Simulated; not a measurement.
# Single-point calculation of MnV (part 1 of 3)

System: MnV (Pm-3m, 2 atoms in the cell).
Method: DFT PBE, scalar-relativistic, plane waves, PAW, spin-polarised.

The structure derives from an entry of the Crystallography Open Database. It belongs to a series of runs on one base structure; here: input drawn at random.

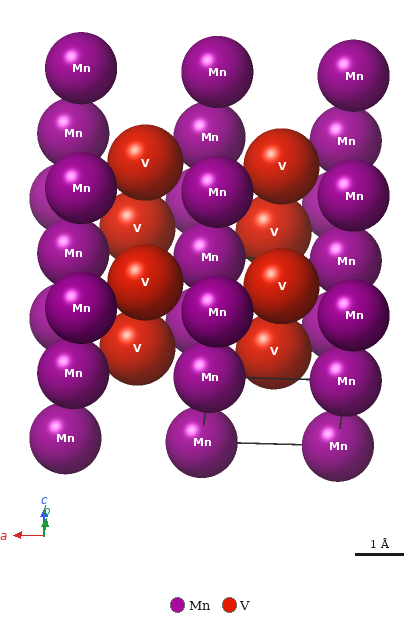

**Figure 1.** The input geometry (spheres-only view of the cell of the calculation, repeated 2 × 2 × 2, seen at an oblique angle).

Input file
```yaml
crystal:
  lattice:
    - [2.9, 0.0, 0.0]
    - [0.0, 2.9, 0.0]
    - [0.0, 0.0, 2.9]
  atoms:
    - { symbol: Mn, position: [0.0, 0.0, 0.0], spin: 4.0 }
    - { symbol: V, position: [0.5, 0.5, 0.5], spin: -4.0 }
basis: {}
kpoints:
  mp_grid: { grid: [2, 2, 2], shift: [0.01, 0.14, 0.62] }
hamiltonian:
  xc: pbe
  dispersion: none
scf:
  occupations: { method: gaussian }
  lower_state_search: "off"
  n_extra_bands: 2
  mixing: { algorithm: anderson, beta: 0.79 }
  max_iter: 94
output:
  forces: false
  stress: false
  eigenvalues: true
  populations: true
magnetization:
  spin_polarized: true
```

Launch command:
```bash
dft run input.yaml --threads 1 --pin off --max-ram 1331MiB --backend cpu --events-out ev --progress --plain --runs-dir out
```

Log
```
Warning: crystal.symmetry: narrowed to the stabiliser of the k-point mesh — unitary ops 48 → 2; excluded 46 operations that carry the 2×2×2 mesh (shift [0.01, 0.14, 0.62]) neither onto itself nor onto its reverse (the run samples exactly the mesh kpoints.mp_grid names, as under crystal.symmetry.detect: false, and its converged state has the mesh's symmetry, not the crystal's; ε∞, the Born charges and the force constants of a linear response (`dielectric:` by the response, `phonons.method: dfpt`) are averaged over those of the crystal's operations that the state keeps within a tolerance, where `mesh_tensors`, `unaveraged_element` or `gamma_mean_max_change_ev_ang2` stands beside them; a row that `dielectric.field_direction` solves alone is averaged likewise, with nothing beside)
scf.n_extra_bands = 2 over 14 filled bands (N_el = 28.0): the run solves 16 bands
Engine: dft, aarch64-unknown-linux-gnu
Pseudopotentials: kind: paw
Pseudopotential: Mn, paw, valence charge 15, recommended cutoff 420 eV (normal), Mn.paw
Pseudopotential: V, paw, valence charge 13, recommended cutoff 420 eV (normal), V.paw
Functional definition: PBE
  parameter kappa = 0.804
  parameter beta = 0.06672455060314922
  exchange = pbe_x(kappa = kappa, mu = beta*pi^2/3)
  correlation = pbe_c(beta = beta)
Crystal: 2 atoms, lattice volume = 24.389 Å³
Basis set: ecut = 420 eV, 461 PW (Γ)
Bands: 16, of which v1, the nominal top of the filled ones, is band 14 counted from 1 (13 counted from 0)
Symmetry: 2 space group operations
k-points: 8
Non-local potential: Mn, projectors of the file, l = 0: 3, l = 1: 2, l = 2: 3, l = 3: 1
Non-local potential: V, projectors of the file, l = 0: 3, l = 1: 2, l = 2: 3, l = 3: 1
PAW form: soft (Blöchl's): semilocal exchange-correlation on the pseudo side does not see the compensation charge
PAW one-centre angular grid: Mn, 590 points (default); XC on 64 Gauss nodes
PAW one-centre angular grid: V, 590 points (default); XC on 64 Gauss nodes
Initial density: superposition of atomic densities (chi_scale 0.1, normalization cell)
Starting moments: Σ|m| = 8 μB on 2 of 2 sites
Initial wavefunctions: pseudopotential atomic-orbital guess
Functional: x = pbe(κ = 0.804, μ = 0.2195149727645171), c = pbe(β = 0.06672455060314922)
```

Timing: the PBE single point behind this (2 atoms in its input) took 3.3 s on one thread (processor not recorded). The program was a development build.
